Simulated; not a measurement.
# C2H3FO: one molecule under many settings, part 2 of 2

Gaussian basis; the settings change from run to run. The steps go on from the part before.

**7. wPBEh/aug-cc-pVDZ**

Options: density fitting with cc-pVTZ-jkfit.

in.yaml

```yaml
crystal:
  periodic: [false, false, false]
  atoms:
    - {symbol: F, position_ang: [-1.230105, -1.269681, -0.057091]}
    - {symbol: C, position_ang: [-0.627821, -0.077476, -0.262021]}
    - {symbol: C, position_ang: [0.671386, 0.163607, 0.333374]}
    - {symbol: O, position_ang: [0.484927, -0.107938, -1.067736]}
    - {symbol: H, position_ang: [-1.365992, 0.696013, -0.456997]}
    - {symbol: H, position_ang: [0.995689, 1.172177, 0.572517]}
    - {symbol: H, position_ang: [1.133116, -0.644702, 0.892153]}
basis:
  gaussian: {orbitals: aug-cc-pVDZ, fitting: {mean_field: cc-pVTZ-jkfit}}
hamiltonian: {xc: {name: wPBEh}}
output: {forces: true}
```

Started as:

```sh
$ dft run in.yaml --threads 2 --pin off --events-out ev --progress --plain --max-ram 32768MiB --backend cpu
```

Log, shortened:

```text
Functional definition: wPBEh
  name "wPBEh"
  cite "Heyd, Scuseria & Ernzerhof, J. Chem. Phys. 118, 8207 (2003) doi:10.1063/1.1564060"
  cite "Krukau, Vydrov, Izmaylov & Scuseria, J. Chem. Phys. 125, 224106 (2006) doi:10.1063/1.2404663"
  cite "Heyd & Scuseria, J. Chem. Phys. 120, 7274 (2004) doi:10.1063/1.1668634"
  cite "Ernzerhof & Perdew, J. Chem. Phys. 109, 3313 (1998) doi:10.1063/1.476928"
  cite "Perdew, Burke & Ernzerhof, Phys. Rev. Lett. 77, 3865 (1996) doi:10.1103/PhysRevLett.77.3865"
  parent pbe
[...]
406 factors; integrals over basis functions are off by at most 2.4e-1 eV
406 factors; integrals over basis functions are off by at most 7.3e-7 eV
[...]
mean field -6879.71059529 eV, -252.8247011416 hartree, gradient 5.6e-5 eV, S^2 0.000000; 0 other end points of the search recorded, 0 dependent functions left out
[...]
reference -6879.71065417 eV, -252.8247033052 hartree; 16, 16 occupied and 103, 103 virtual orbitals, 406 factors
Total energy: -6879.71065417 eV, -252.8247033052 hartree
Atom 0 at    -1.230105    -1.269681    -0.057091 Å, force    -0.211431    -0.432128     0.071343 eV/Å
Atom 1 at    -0.627821    -0.077476    -0.262021 Å, force    -0.116846     0.277212     0.064255 eV/Å
Atom 2 at     0.671386     0.163607     0.333374 Å, force     0.077325     0.038911     0.208991 eV/Å
Atom 3 at     0.484927    -0.107938    -1.067736 Å, force     0.232157    -0.062822    -0.445226 eV/Å
Atom 4 at    -1.365992     0.696013    -0.456997 Å, force    -0.139007     0.138047    -0.039828 eV/Å
Atom 5 at     0.995689     1.172177     0.572517 Å, force     0.063882     0.204793     0.039361 eV/Å
Atom 6 at     1.133116    -0.644702     0.892153 Å, force     0.093920    -0.164013     0.101106 eV/Å
Dipole moment:     0.047002     0.348892     0.300521 e Å
```

It took 16 s on 2 threads, shared host.

Largest force 0.506 eV/Å, dipole 2.22 D.

**8. B3LYP5/cc-pVDZ**

Options: atoms shaken by 0.03 Å, a grid of angular degree 23, relativity set to scalar, the search for lower states set to light.

in.yaml

```yaml
crystal:
  periodic: [false, false, false]
  atoms:
    - {symbol: F, position_ang: [-1.271536, -1.303650, -0.018830]}
    - {symbol: C, position_ang: [-0.671097, -0.093556, -0.232392]}
    - {symbol: C, position_ang: [0.684925, 0.143214, 0.260455]}
    - {symbol: O, position_ang: [0.461945, -0.123512, -1.029036]}
    - {symbol: H, position_ang: [-1.345703, 0.741588, -0.523171]}
    - {symbol: H, position_ang: [1.057596, 1.169787, 0.509778]}
    - {symbol: H, position_ang: [1.136843, -0.635448, 0.890241]}
basis:
  gaussian: {orbitals: cc-pVDZ, final_grid: {core_spheres: 8, valence_spheres: 7, degree: 23}}
hamiltonian: {xc: {name: B3LYP5}, pseudopotentials: {relativity: scalar}}
scf: {lower_state_search: light}
output: {forces: true}
```

Launched as before.

Log, shortened:

```text
Functional definition: B3LYP5
  name "B3LYP5"
  cite "Stephens, Devlin, Chabalowski & Frisch, J. Phys. Chem. 98, 11623 (1994) doi:10.1021/j100096a001"
  cite "Becke, Phys. Rev. A 38, 3098 (1988) doi:10.1103/PhysRevA.38.3098"
  cite "Lee, Yang & Parr, Phys. Rev. B 37, 785 (1988) doi:10.1103/PhysRevB.37.785"
  cite "Vosko, Wilk & Nusair, Can. J. Phys. 58, 1200 (1980) doi:10.1139/p80-159"
[...]
646 factors; integrals over basis functions are off by at most 1.0e-3 eV
[...]
mean field -6886.33776385 eV, -253.0682450940 hartree, gradient 3.3e-6 eV, S^2 0.000000; 0 other end points of the search recorded, 0 dependent functions left out
[...]
reference -6886.33797438 eV, -253.0682528308 hartree; 16, 16 occupied and 55, 55 virtual orbitals, 646 factors
Total energy: -6886.33797438 eV, -253.0682528308 hartree
Relativity: scalar
Atom 0 at    -1.271536    -1.303650    -0.018830 Å, force     0.053714     0.525203    -0.054341 eV/Å
Atom 1 at    -0.671097    -0.093556    -0.232392 Å, force    -0.414049     0.652809    -0.257372 eV/Å
Atom 2 at     0.684925     0.143214     0.260455 Å, force     0.754468     1.370529     3.864851 eV/Å
Atom 3 at     0.461945    -0.123512    -1.029036 Å, force    -0.035530    -1.216125    -3.909934 eV/Å
Atom 4 at    -1.345703     0.741588    -0.523171 Å, force    -0.123939    -0.720055     0.479949 eV/Å
Atom 5 at     1.057596     1.169787     0.509778 Å, force    -0.309771    -0.445573    -0.065166 eV/Å
Atom 6 at     1.136843    -0.635448     0.890241 Å, force     0.075107    -0.166788    -0.057986 eV/Å
Dipole moment:     0.025310     0.305363     0.218032 e Å
```

Run time: 19 s. Hardware: 2 threads, shared host.

Largest force 4.169 eV/Å, dipole 1.81 D.

**9. revPBE/def2-SVP**

Set apart from the defaults: atoms shaken by 0.15 Å, D3(BJ) dispersion, relativity set to none, the search for lower states set to off.

in.yaml

```yaml
crystal:
  periodic: [false, false, false]
  atoms:
    - {symbol: F, position_ang: [-1.144741, -1.150570, -0.152733]}
    - {symbol: C, position_ang: [-0.718533, 0.050208, -0.152269]}
    - {symbol: C, position_ang: [0.839262, 0.185514, 0.388504]}
    - {symbol: O, position_ang: [0.305184, -0.090935, -0.962622]}
    - {symbol: H, position_ang: [-1.308634, 0.816054, -0.458666]}
    - {symbol: H, position_ang: [0.814732, 1.209117, 0.486382]}
    - {symbol: H, position_ang: [1.346176, -0.653880, 0.916380]}
basis:
  gaussian: {orbitals: def2-SVP}
hamiltonian: {xc: {name: revPBE}, dispersion: d3bj, pseudopotentials: {relativity: none}}
scf: {lower_state_search: off}
output: {forces: true}
```

Launched as before.

Log, shortened:

```text
Functional definition: revPBE
  name "revPBE"
  cite "Zhang & Yang, Phys. Rev. Lett. 80, 890 (1998) doi:10.1103/PhysRevLett.80.890"
  cite "Perdew, Burke & Ernzerhof, Phys. Rev. Lett. 77, 3865 (1996) doi:10.1103/PhysRevLett.77.3865"
[...]
781 factors; their error is unknown
[...]
mean field -6875.89648722 eV, -252.6845352554 hartree, gradient 2.2e-6 eV, S^2 0.000000; 0 other end points of the search recorded, 0 dependent functions left out
[...]
reference -6875.89651354 eV, -252.6845362226 hartree; 16, 16 occupied and 55, 55 virtual orbitals, 781 factors
Total energy: -6876.13284734 eV, -252.6932213293 hartree
Atom 0 at    -1.144741    -1.150570    -0.152733 Å, force    -5.000025    -4.593812     2.185547 eV/Å
Atom 1 at    -0.718533     0.050208    -0.152269 Å, force     5.397158    -1.836265     1.632924 eV/Å
Atom 2 at     0.839262     0.185514     0.388504 Å, force    -4.265755    -2.332134    -1.953530 eV/Å
Atom 3 at     0.305184    -0.090935    -0.962622 Å, force     5.546372     2.168191    -2.687441 eV/Å
Atom 4 at    -1.308634     0.816054    -0.458666 Å, force    -3.103955     3.044467    -0.192026 eV/Å
Atom 5 at     0.814732     1.209117     0.486382 Å, force     1.738048     2.965956     1.041213 eV/Å
Atom 6 at     1.346176    -0.653880     0.916380 Å, force    -0.311843     0.583597    -0.026687 eV/Å
Dipole moment:    -0.024461     0.267038     0.267411 e Å
Checks for a lower state left out: stability, starts, cluster_reference, orbital_swaps, neighbouring_geometries, increment
```

Wall time 11 s (2 threads, shared host).

Largest force 7.133 eV/Å, dipole 1.82 D.

**10. r2SCAN0/ANO-RCC-VTZP**

This run has charge -1, multiplicity 2, the search for lower states set to off.

in.yaml

```yaml
crystal:
  periodic: [false, false, false]
  atoms:
    - {symbol: F, position_ang: [-1.230105, -1.269681, -0.057091]}
    - {symbol: C, position_ang: [-0.627821, -0.077476, -0.262021]}
    - {symbol: C, position_ang: [0.671386, 0.163607, 0.333374]}
    - {symbol: O, position_ang: [0.484927, -0.107938, -1.067736]}
    - {symbol: H, position_ang: [-1.365992, 0.696013, -0.456997]}
    - {symbol: H, position_ang: [0.995689, 1.172177, 0.572517]}
    - {symbol: H, position_ang: [1.133116, -0.644702, 0.892153]}
basis:
  gaussian: {orbitals: ANO-RCC-VTZP}
total_charge: -1
magnetization: {spin_polarized: true, initial_magnetization: 1}
hamiltonian: {xc: {name: r2SCAN0}}
scf: {lower_state_search: off}
output: {forces: true}
```

The command is unchanged.

Log, shortened:

```text
Functional definition: r2SCAN0
  name "r2SCAN0"
  cite "Bursch, Neugebauer, Ehlert & Grimme, J. Chem. Phys. 156, 134105 (2022) doi:10.1063/5.0086040"
  cite "Furness, Kaplan, Ning, Perdew & Sun, J. Phys. Chem. Lett. 11, 8208 (2020) doi:10.1021/acs.jpclett.0c02405"
  cite "Furness, Kaplan, Ning, Perdew & Sun, J. Phys. Chem. Lett. 11, 9248 (2020) doi:10.1021/acs.jpclett.0c03077"
  parent r2scan
[...]
1048 factors; their error is unknown
[...]
mean field -6887.84802068 eV, -253.1237460088 hartree, gradient 2.5e-6 eV, S^2 0.750143; 0 other end points of the search recorded, 0 dependent functions left out
[...]
reference -6887.84804670 eV, -253.1237469653 hartree; 17, 16 occupied and 145, 146 virtual orbitals, 1048 factors
Total energy: -6887.84804670 eV, -253.1237469653 hartree
Relativity: scalar
Atom 0 at    -1.230105    -1.269681    -0.057091 Å, force    -0.063409    -0.245177    -0.083212 eV/Å
Atom 1 at    -0.627821    -0.077476    -0.262021 Å, force     0.363125     0.547712     0.076545 eV/Å
Atom 2 at     0.671386     0.163607     0.333374 Å, force    -0.159169     0.062380     0.041246 eV/Å
Atom 3 at     0.484927    -0.107938    -1.067736 Å, force    -0.187145    -0.247584    -0.084492 eV/Å
Atom 4 at    -1.365992     0.696013    -0.456997 Å, force     0.180632    -0.148083     0.086265 eV/Å
Atom 5 at     0.995689     1.172177     0.572517 Å, force    -0.070757    -0.097770     0.045643 eV/Å
Atom 6 at     1.133116    -0.644702     0.892153 Å, force    -0.063277     0.128522    -0.081995 eV/Å
Dipole moment:    -0.452875    -1.381252    -0.533484 e Å
Checks for a lower state left out: stability, starts, cluster_reference, orbital_swaps, neighbouring_geometries, increment
```

Run time: 84 s. Hardware: 2 threads, shared host; peak memory 0.46 GiB.

Largest force 0.662 eV/Å, ⟨S²⟩ 0.750.

**11. The runs in one table**

| level | charge | multiplicity | geometry | functions | energy (eV) | time |
| --- | --- | --- | --- | --- | --- | --- |
| B2PLYP/aug-cc-pVDZ | 0 | 1 | relaxed | 119 | -6880.511 | 59 s |
| B3LYP5/STO-3G | 0 | 1 | shaken | 23 | -6788.937 | 5.5 s |
| SPW92/def2-SVP | 0 | 1 | shaken, point charge | 71 | -6825.554 | 10 s |
| wPBEh/cc-pVTZ | 0 | 1 | relaxed | 162 | -6881.361 | 50 s |
| B2GP-PLYP/6-31G | 0 | 1 | relaxed | 42 | -6872.371 | 15 s |
| wPBEh/aug-cc-pVDZ | 0 | 1 | relaxed | 119 | -6879.711 | 16 s |
| B3LYP5/cc-pVDZ | 0 | 1 | shaken | 71 | -6886.338 | 19 s |
| revPBE/def2-SVP | 0 | 1 | shaken | 71 | -6876.133 | 11 s |
| r2SCAN0/ANO-RCC-VTZP | -1 | 2 | relaxed | 162 | -6887.848 | 84 s |

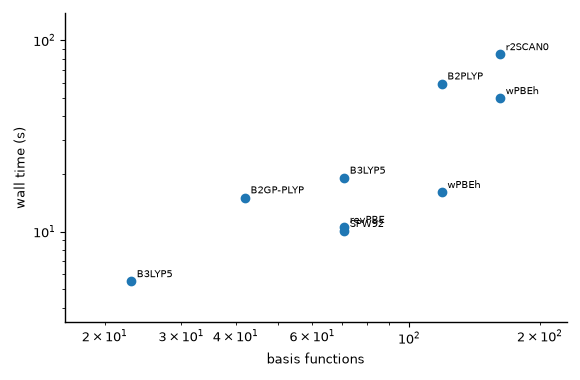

Wall time against the number of basis functions (shared host).

**12. Summary of results**

This closing draws on all 2 parts.

| quantity | value |
| --- | --- |
| runs | 9 |
| quickest | B3LYP5/STO-3G, 5.5 s |
| slowest | r2SCAN0/ANO-RCC-VTZP, 84 s |
| spread of total energies, same state and geometry | 9.0 eV |
| dipole, same state and geometry | 2.15 to 2.69 D |

**Reading.** Run time spans a factor of 15, from B3LYP5/STO-3G to r2SCAN0/ANO-RCC-VTZP. The jobs differ in tasks and options as well as level. The totals spread over 9 eV; they can't be compared across methods or bases. At the PBE0-D4/def2-TZVP geometry and in the same state, runs without warnings or point charges leave forces up to 3.73 eV/Å (B2GP-PLYP/6-31G), against 14.2 eV/Å where the atoms were moved. At that geometry and state the dipole changes by 25 % between the lowest and highest value.
